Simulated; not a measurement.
## Nudged elastic band of CH$_{5}$FOSSi

- system: CH$_{5}$FOSSi
- method: RKS PBE0-D4/def2-SVP

Figures and captions count atoms from 1; the log counts them from 0 in places.

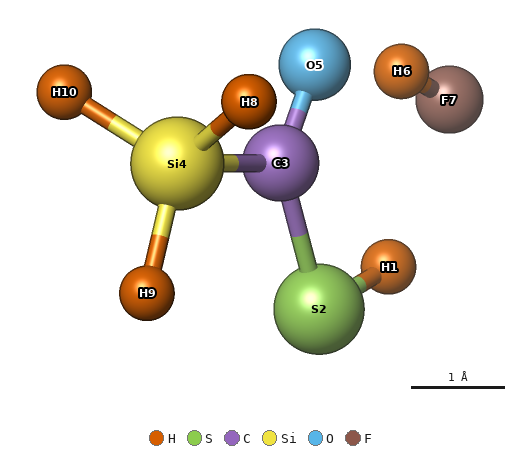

**Figure 1.** The input geometry (ball-and-stick view, seen at a tilt; atoms are numbered from 1 in the order of the input). Bond lengths as drawn: C–O 1.22 Å, C–S 1.75 Å, C–Si 1.93 Å, F–H 0.95 Å, H–S 1.35 Å and H–Si 1.48 Å.

## The input
```yaml
crystal:
  periodic: [false, false, false]
  atoms:
    - {symbol: H, position_ang: [1.666732, 1.025916, -1.314350]}
    - {symbol: S, position_ang: [1.681947, -0.091004, -0.549641]}
    - {symbol: C, position_ang: [0.013382, 0.019017, -0.020715]}
    - {symbol: Si, position_ang: [-0.582304, -1.376124, 1.165448]}
    - {symbol: O, position_ang: [-0.759879, 0.900641, -0.350771]}
    - {symbol: H, position_ang: [-0.188416, 2.039797, -1.346537]}
    - {symbol: F, position_ang: [0.369207, 2.565212, -1.911867]}
    - {symbol: H, position_ang: [-0.994023, -0.717022, 2.426223]}
    - {symbol: H, position_ang: [0.527146, -2.332056, 1.395240]}
    - {symbol: H, position_ang: [-1.733892, -2.034473, 0.507071]}
basis:
  gaussian: {orbitals: def2-SVP}
hamiltonian: {xc: pbe0, dispersion: d4}
neb:
  images: 5
  climbing: true
  max_iterations: 40
  initial_path: idpp
  final_atoms:
    - {symbol: H, position_ang: [1.399764, 1.625013, -1.620512]}
    - {symbol: S, position_ang: [1.679123, -0.077099, -0.539435]}
    - {symbol: C, position_ang: [0.116825, -0.024915, -0.029535]}
    - {symbol: Si, position_ang: [-0.590196, -1.349364, 1.146664]}
    - {symbol: O, position_ang: [-0.760507, 0.893154, -0.360269]}
    - {symbol: H, position_ang: [-0.361632, 1.564439, -0.965174]}
    - {symbol: F, position_ang: [0.831978, 2.344488, -1.921223]}
    - {symbol: H, position_ang: [-1.010341, -0.663141, 2.393230]}
    - {symbol: H, position_ang: [0.463369, -2.350829, 1.411137]}
    - {symbol: H, position_ang: [-1.768484, -1.961847, 0.485217]}
```

Launch command:
```bash
dft run in.yaml --threads 4 --pin off --events-out ev --progress --plain --max-ram 9574MiB
```

## Output
```
Functional definition: PBE0
  name "PBE0"
  cite "Adamo & Barone, J. Chem. Phys. 110, 6158 (1999) doi:10.1063/1.478522"
  cite "Perdew, Burke & Ernzerhof, Phys. Rev. Lett. 77, 3865 (1996) doi:10.1103/PhysRevLett.77.3865"
  parent pbe
  parameter a = 0.25
  parameter kappa = 0.804
  parameter beta = 0.06672455060314922
  exchange = (1 - a)*pbe_x(kappa = kappa, mu = beta*pi^2/3) + a*exact_x
  correlation = pbe_c(beta = beta)
1073 factors; integrals over basis functions are off by at most 3.1e-4 eV
mean field evaluation 1: about -24567.5882 eV, gradient 4.7e1 eV
mean field evaluation 2: about -24555.6248 eV, gradient 9.0e1 eV
mean field evaluation 4: about -24571.5736 eV, gradient 4.5e0 eV
mean field evaluation 8: about -24571.6277 eV, gradient 9.3e-2 eV
mean field -24571.62774051 eV, -902.9906642163 hartree, gradient 4.4e-5 eV, S^2 0.000000; 0 other end points of the search recorded, 0 dependent functions left out
the calculation of the forces begins
reference -24571.62776386 eV, -902.9906650742 hartree; 29, 29 occupied and 74, 74 virtual orbitals, 1073 factors
1076 factors; integrals over basis functions are off by at most 1.1e-3 eV
mean field evaluation 16: about -24568.5327 eV, gradient 4.2e1 eV
mean field -24571.67216414 eV, -902.9922967547 hartree, gradient 4.3e-5 eV, S^2 0.000000; 0 other end points of the search recorded, 0 dependent functions left out
[... from here on the field's lines of each further geometry are left out, up to the last ...]
WARN: NEB end point (image 0): max|allowed force component| = 2.298e-1 eV/Å (the criterion of neb.relax_end_points is 1.000e-2). That is over neb.f_tol: it is no minimum, so the barrier can be far off. Relax it first
WARN: NEB end point (image 6): max|allowed force component| = 2.752e-1 eV/Å (the criterion of neb.relax_end_points is 1.000e-2). That is over neb.f_tol: it is no minimum, so the barrier can be far off. Relax it first
NEB iter   1: max|band force component| = 2.855e0 eV/Å  barrier→ = 1.2846 eV  barrier← = 1.3301 eV  Δτ_max = 0.2000 Å  (191 SCF iters)
NEB iter   2: max|band force component| = 1.515e0 eV/Å  barrier→ = 0.3885 eV  barrier← = 0.4339 eV  Δτ_max = 0.1935 Å  (151 SCF iters)
NEB iter   3: max|band force component| = 1.084e0 eV/Å  barrier→ = 0.3343 eV  barrier← = 0.3798 eV  Δτ_max = 0.1990 Å  (162 SCF iters)
NEB iter   4: max|band force component| = 4.609e0 eV/Å  barrier→ = 0.3834 eV  barrier← = 0.4289 eV  Δτ_max = 0.0990 Å  (164 SCF iters)
NEB iter   5: max|band force component| = 7.522e-1 eV/Å  barrier→ = 0.3119 eV  barrier← = 0.3573 eV  Δτ_max = 0.1996 Å  (155 SCF iters)
NEB iter   6: max|band force component| = 5.611e-1 eV/Å  barrier→ = 0.2961 eV  barrier← = 0.3415 eV  Δτ_max = 0.0711 Å  (159 SCF iters)
NEB iter   7: max|band force component| = 3.780e-1 eV/Å  barrier→ = 0.2788 eV  barrier← = 0.3242 eV  CI = image 3  Δτ_max = 0.0442 Å  (156 SCF iters)
NEB iter   8: max|band force component| = 1.964e-1 eV/Å  barrier→ = 0.2946 eV  barrier← = 0.3401 eV  CI = image 3  Δτ_max = 0.0431 Å  (151 SCF iters)
NEB iter   9: max|band force component| = 9.552e-2 eV/Å  barrier→ = 0.2934 eV  barrier← = 0.3389 eV  CI = image 3  Δτ_max = 0.0250 Å  (144 SCF iters)
NEB iter  10: max|band force component| = 6.490e-2 eV/Å  barrier→ = 0.2924 eV  barrier← = 0.3379 eV  CI = image 3  Δτ_max = 0.0325 Å  (151 SCF iters)
NEB iter  11: max|band force component| = 5.001e-2 eV/Å  barrier→ = 0.2920 eV  barrier← = 0.3374 eV  CI = image 3  Δτ_max = 0.0458 Å  (154 SCF iters)
NEB iter  12: max|band force component| = 8.743e-2 eV/Å  barrier→ = 0.2917 eV  barrier← = 0.3372 eV  CI = image 3  Δτ_max = 0.0229 Å  (156 SCF iters)
NEB iter  13: max|band force component| = 9.781e-2 eV/Å  barrier→ = 0.2915 eV  barrier← = 0.3369 eV  CI = image 3  Δτ_max = 0.0114 Å  (155 SCF iters)
the calculation of the forces begins
reference -24571.67520454 eV, -902.9924084871 hartree; 29, 29 occupied and 74, 74 virtual orbitals, 1076 factors
these checks for a lower state are left out or cut short: stability, starts, cluster_reference, orbital_swaps, neighbouring_geometries, increment
1076 factors; integrals over basis functions are off by at most 1.0e-3 eV
mean field -24571.67814125 eV, -902.9925164092 hartree, gradient 2.5e-6 eV, S^2 0.000000; 0 other end points of the search recorded, 0 dependent functions left out
the calculation of the forces begins
reference -24571.67816519 eV, -902.9925172891 hartree; 29, 29 occupied and 74, 74 virtual orbitals, 1076 factors
NEB iter  14: max|band force component| = 3.380e-2 eV/Å  barrier→ = 0.2913 eV  barrier← = 0.3368 eV  CI = image 3  CI's point: of a kind that is not told: the force calls were inconclusive, a negative curvature could not be distinguished from the path's own, the only one lies far off the path, or fixed occupations may fill a level only in part  Δτ_max = 0.0000 Å  (1028 SCF iters)
```

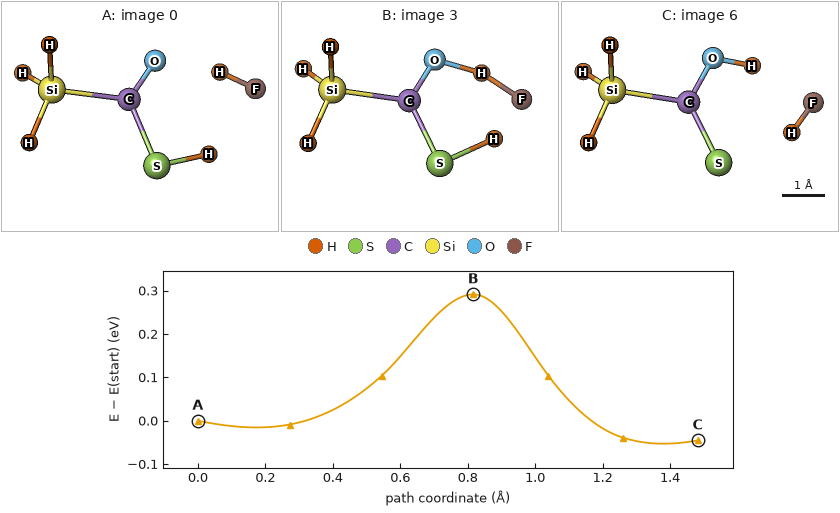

**Figure 2.** Images of the last band (counted from 0; ball-and-stick, seen at a tilt) above the energy along the path; the line is a cubic interpolation that uses the forces. The highest image is number 3, 0.291 eV above the start and 0.337 eV above the end (the climbing image); the end lies 0.045 eV below the start. The path is 1.48 Å long. The band converged in 14 iterations. The end points carry forces over 0.1 eV/Å, so they aren't fully relaxed minima and the barriers are approximate.

```
Total energy: -24571.52138667 eV, -902.9867557847 hartree
Atom 0 at     1.403564     1.305242    -1.377247 Å, force     0.000289    -0.000352     0.002103 eV/Å
Atom 1 at     1.697409     0.024133    -0.563104 Å, force    -0.002097     0.000602    -0.006158 eV/Å
Atom 2 at     0.065988     0.045446    -0.066325 Å, force     0.016849    -0.009962     0.005410 eV/Å
Atom 3 at    -0.583190    -1.315083     1.125664 Å, force    -0.007654     0.006525    -0.002294 eV/Å
Atom 4 at    -0.758017     0.927563    -0.432276 Å, force    -0.007056    -0.002778     0.005423 eV/Å
Atom 5 at    -0.198623     1.694761    -1.151397 Å, force     0.002113    -0.003381     0.000214 eV/Å
Atom 6 at     0.627114     2.206397    -1.773653 Å, force    -0.001656     0.009248    -0.004536 eV/Å
Atom 7 at    -0.962930    -0.636873     2.397177 Å, force    -0.001067     0.000253    -0.002352 eV/Å
Atom 8 at     0.489293    -2.320703     1.352374 Å, force    -0.000850     0.000149     0.002594 eV/Å
Atom 9 at    -1.780709    -1.930980     0.488888 Å, force     0.001129    -0.000303    -0.000405 eV/Å
Dipole moment:    -0.094895    -0.380130     0.301337 e Å
```

## The last band as extended XYZ (Å, eV, eV/Å)
```
10
Properties=species:S:1:pos:R:3:forces:R:3 image=0 energy=-24571.81271
H     1.6667    1.0259   -1.3143   -0.1322   0.2298  -0.1119
S     1.6819   -0.0910   -0.5496    0.2126  -0.1810   0.0481
C     0.0134    0.0190   -0.0207   -0.0165   0.0442  -0.0268
Si   -0.5823   -1.3761    1.1654    0.0212   0.0135  -0.0174
O    -0.7599    0.9006   -0.3508   -0.0845   0.0479  -0.0007
H    -0.1884    2.0398   -1.3465    0.0405   0.1218  -0.0987
F     0.3692    2.5652   -1.9119    0.0318  -0.1600   0.0995
H    -0.9940   -0.7170    2.4262   -0.0498   0.0573   0.1268
H     0.5271   -2.3321    1.3952    0.0955  -0.1057   0.0362
H    -1.7339   -2.0345    0.5071   -0.1187  -0.0678  -0.0551
10
Properties=species:S:1:pos:R:3:forces:R:3 image=1 energy=-24571.82134
H     1.5782    1.1342   -1.3001    0.0526  -0.0432   0.0132
S     1.6981   -0.0029   -0.5434   -0.0130  -0.0218   0.0170
C     0.0182    0.0249   -0.0350   -0.0017  -0.0146  -0.0008
Si   -0.5764   -1.3689    1.1552   -0.0082  -0.0077   0.0117
O    -0.7913    0.8749   -0.3805    0.0086  -0.0117   0.0124
H    -0.1770    1.9512   -1.3345   -0.0111   0.0802  -0.0503
F     0.4565    2.4328   -1.8717   -0.0287   0.0757  -0.0443
H    -0.9480   -0.6957    2.4305   -0.0031  -0.0209   0.0135
H     0.5112   -2.3643    1.3648    0.0016  -0.0141   0.0135
H    -1.7697   -1.9864    0.5148    0.0029  -0.0218   0.0143
10
Properties=species:S:1:pos:R:3:forces:R:3 image=2 energy=-24571.70940
H     1.4925    1.2028   -1.3275    0.2617  -0.3024   0.1330
S     1.7013    0.0354   -0.5684    0.0136   0.0129  -0.0094
C     0.0416    0.0373   -0.0500   -0.0697  -0.0479   0.0202
Si   -0.5756   -1.3380    1.1380   -0.0001  -0.0407   0.0393
O    -0.7854    0.8852   -0.3969   -0.0522  -0.1029   0.1071
H    -0.1665    1.8149   -1.2486    0.1159   0.3403  -0.2768
F     0.5134    2.2997   -1.8024   -0.2872   0.2336  -0.0767
H    -0.9579   -0.6519    2.4033    0.0020  -0.0251   0.0195
H     0.5050   -2.3352    1.3613    0.0078  -0.0436   0.0326
H    -1.7684   -1.9504    0.4913    0.0082  -0.0244   0.0112
10
Properties=species:S:1:pos:R:3:forces:R:3 image=3 energy=-24571.52136
H     1.4036    1.3052   -1.3772    0.0003  -0.0004   0.0021
S     1.6974    0.0241   -0.5631   -0.0021   0.0006  -0.0062
C     0.0660    0.0454   -0.0663    0.0168  -0.0100   0.0054
Si   -0.5832   -1.3151    1.1257   -0.0077   0.0065  -0.0023
O    -0.7580    0.9276   -0.4323   -0.0071  -0.0028   0.0054
H    -0.1986    1.6948   -1.1514    0.0021  -0.0034   0.0002
F     0.6271    2.2064   -1.7737   -0.0017   0.0092  -0.0045
H    -0.9629   -0.6369    2.3972   -0.0011   0.0003  -0.0024
H     0.4893   -2.3207    1.3524   -0.0008   0.0001   0.0026
H    -1.7807   -1.9310    0.4889    0.0011  -0.0003  -0.0004
10
Properties=species:S:1:pos:R:3:forces:R:3 image=4 energy=-24571.70880
H     1.3636    1.4161   -1.4461   -0.2143   0.5925  -0.3497
S     1.6942   -0.0253   -0.5332   -0.0107  -0.2319   0.1704
C     0.0859    0.0363   -0.0647    0.1144  -0.0802   0.0000
Si   -0.5902   -1.3099    1.1232   -0.0135   0.0332  -0.0105
O    -0.7494    0.9427   -0.4409    0.0215   0.0843  -0.0565
H    -0.2620    1.6279   -1.0795   -0.3628  -0.3702   0.3743
F     0.7376    2.1909   -1.7961    0.5229  -0.0486  -0.1303
H    -0.9648   -0.6344    2.3984   -0.0182   0.0007   0.0025
H     0.4771   -2.3213    1.3478   -0.0213   0.0174  -0.0042
H    -1.7923   -1.9231    0.4912   -0.0179   0.0028   0.0039
10
Properties=species:S:1:pos:R:3:forces:R:3 image=5 energy=-24571.85193
H     1.3907    1.5421   -1.5291    0.0323   0.1382  -0.1051
S     1.7031   -0.0576   -0.4932    0.0089  -0.0467   0.0325
C     0.1058    0.0044   -0.0498    0.0207  -0.0471   0.0082
Si   -0.6006   -1.3237    1.1309   -0.0115  -0.0104   0.0236
O    -0.7531    0.9078   -0.4278   -0.0290  -0.0369   0.0391
H    -0.3172    1.5791   -1.0353   -0.0424  -0.0581   0.0549
F     0.8010    2.2540   -1.8537    0.0735   0.0872  -0.0848
H    -0.9835   -0.6402    2.3997   -0.0151  -0.0032   0.0102
H     0.4593   -2.3382    1.3642   -0.0240  -0.0204   0.0197
H    -1.8055   -1.9278    0.4942   -0.0134  -0.0026   0.0018
10
Properties=species:S:1:pos:R:3:forces:R:3 image=6 energy=-24571.85815
H     1.4284    1.6049   -1.6155   -0.0580   0.1320  -0.0718
S     1.6834   -0.0939   -0.5233    0.2752  -0.0516  -0.0581
C     0.1169   -0.0260   -0.0283   -0.2577   0.2066  -0.0607
Si   -0.6122   -1.3385    1.1479    0.0027   0.0199  -0.0145
O    -0.7496    0.8976   -0.3719    0.0005  -0.1537   0.1082
H    -0.3394    1.5625   -0.9764    0.1625   0.1314  -0.1463
F     0.8696    2.3276   -1.9252   -0.0521  -0.1574   0.1272
H    -1.0381   -0.6424    2.3870   -0.0491   0.0575   0.1284
H     0.4304   -2.3474    1.4272    0.0958  -0.1179   0.0427
H    -1.7894   -1.9444    0.4785   -0.1198  -0.0669  -0.0549
```

## Key numbers

```csv
quantity,value
outcome,converged
"highest image above the start",0.291 eV
"highest image above the end",0.337 eV
dipole moment (one image of the band),2.37 D
hardware,"4 threads of Arm Neoverse V1, 23 GiB of memory available, shared host"
wall time,2.4 min (CPU time 9 min)
peak memory,0.49 GiB
```
